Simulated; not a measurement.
# Single-point calculation of C20N (part 1 of 3)

System: C20N (slab, 21 atoms in the cell).
Method: DFT, PBE, dispersion d3bjatm, plane waves, PAW, PAW set soft_1, spin-polarised.

The structure derives from an entry of the Crystallography Open Database.

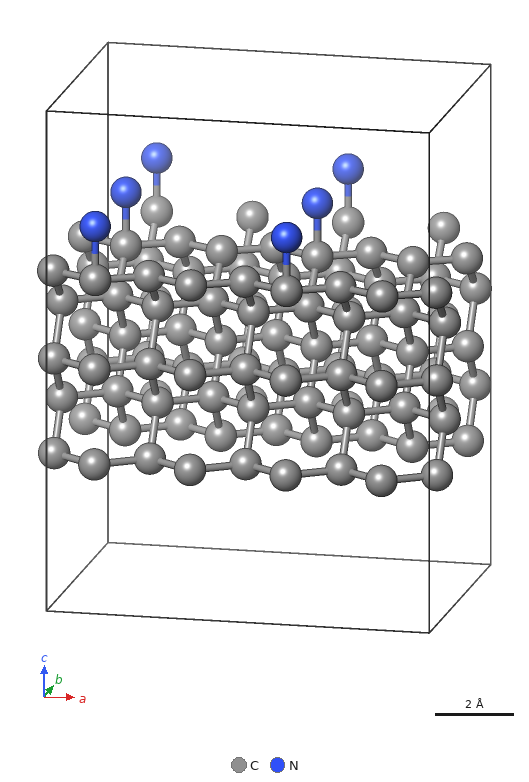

*The input geometry (ball-and-stick view of the 2 × 2 repeat of the cell, with the vacuum cut short, seen slightly off an axis).*

Near neighbours in the crystal (not all of them lie inside the picture): C has 3 C at 1.44 to 1.55 Å; C has 4 C at 1.48 to 1.60 Å; C has 3 C at 1.44 to 1.48 Å and 1 N at 1.42 Å; N has 1 C at 1.42 Å.

### The input
```yaml
crystal:
  lattice:
    - [5.0509324483, 0.0, 0.0]
    - [0.0, 3.5715485855, 0.0]
    - [0.0, 0.0, 20.3790411838]
  atoms:
    - { symbol: C, position: [0.25, 0.0, 0.1962800882] }
    - { symbol: C, position: [0.75, 0.0, 0.1962800882] }
    - { symbol: C, position: [0.0, 0.25, 0.1962800882] }
    - { symbol: C, position: [0.5, 0.25, 0.1962800882] }
    - { symbol: C, position: [0.0, 0.5, 0.2582424298] }
    - { symbol: C, position: [0.5, 0.5, 0.2582424298] }
    - { symbol: C, position: [0.25, 0.75, 0.2582424298] }
    - { symbol: C, position: [0.75, 0.75, 0.2582424298] }
    - { symbol: C, position: [0.25, 0.0024640196, 0.3199149154] }
    - { symbol: C, position: [0.75, 0.0024640196, 0.3199149154] }
    - { symbol: C, position: [0.0, 0.2475359804, 0.3199149154] }
    - { symbol: C, position: [0.5, 0.2475359804, 0.3199149154] }
    - { symbol: C, position: [0.0, 0.5097084332, 0.3835991953] }
    - { symbol: C, position: [0.5, 0.5097084332, 0.3835991953] }
    - { symbol: C, position: [0.25, 0.7402915668, 0.3835991953] }
    - { symbol: C, position: [0.75, 0.7402915668, 0.3835991953] }
    - { symbol: C, position: [0.25, 0.029493191, 0.4356947466] }
    - { symbol: C, position: [0.75, 0.029493191, 0.4356947466] }
    - { symbol: C, position: [0.0, 0.220506809, 0.4356947466] }
    - { symbol: C, position: [0.5, 0.220506809, 0.4356947466] }
    - { symbol: "N", position: [0.25, 0.029493191, 0.5054047864], spin: 3.0 }
kpoints:
  mp_grid: { grid: [2, 3, 1] }
hamiltonian:
  xc: pbe
  pseudopotentials: { kind: paw, paw: { folder: soft_1 } }
  dispersion: d3bjatm
scf:
  occupations: { method: gaussian, width: 0.05 }
output:
  forces: true
  eigenvalues: true
magnetization:
  spin_polarized: true
efield:
  axis: 3
  dipole_correction: true
  ramp_width: 0.04
```

Hardware: 2 threads of AMD EPYC (Zen 5), 64 GiB of memory available, shared host.

Command:
```bash
dft run input.yaml --threads 2 --pin off --max-ram 6144MiB --backend cpu --events-out ev --progress --plain --runs-dir out
```

### The program's output
```
Engine: dft, x86_64-unknown-linux-gnu
Pseudopotentials: kind: paw
Pseudopotential: C, paw, valence charge 4, recommended cutoff 420 eV (normal), [file]
Pseudopotential: N, paw, valence charge 5, recommended cutoff 420 eV (normal), [file]
Functional definition: PBE
  parameter kappa = 0.804
  parameter beta = 0.06672455060314922
  exchange = pbe_x(kappa = kappa, mu = beta*pi^2/3)
  correlation = pbe_c(beta = beta)
Crystal: 21 atoms, lattice volume = 367.631 Å³
Basis set: ecut = 420 eV, 7175 PW (Γ), exchange–correlation on 72×48×288 points (8 copies of the dense FFT grid, shifted against one another)
Bands: 65, of which v1, the nominal top of the filled ones, is band 43 counted from 1 (42 counted from 0)
Symmetry: 2 space group operations
k-points: 4 of 6 (time reversal used)
Non-local potential: C, projectors of the file, l = 0: 2, l = 1: 2, l = 2: 1
Non-local potential: N, projectors of the file, l = 0: 2, l = 1: 2, l = 2: 1
PAW form: soft (Blöchl's): semilocal exchange-correlation on the pseudo side does not see the compensation charge
PAW one-centre angular grid: C, 110 points (default); XC on 64 Gauss nodes
PAW one-centre angular grid: N, 110 points (default); XC on 64 Gauss nodes
Initial density: superposition of atomic densities (neutral atoms: chi_scale 0, normalization atom)
Starting moments: Σ|m| = 3 μB on 1 of 21 sites
Initial wavefunctions: pseudopotential atomic-orbital guess
Functional: x = pbe(κ = 0.804, μ = 0.2195149727645171), c = pbe(β = 0.06672455060314922)
```

Cost: the run behind this (21 atoms in its input) needed 7.1 s of wall time on 2 threads of AMD EPYC 9R45 (Zen 5). The machine was shared, so the time is rough. The program was a development build.
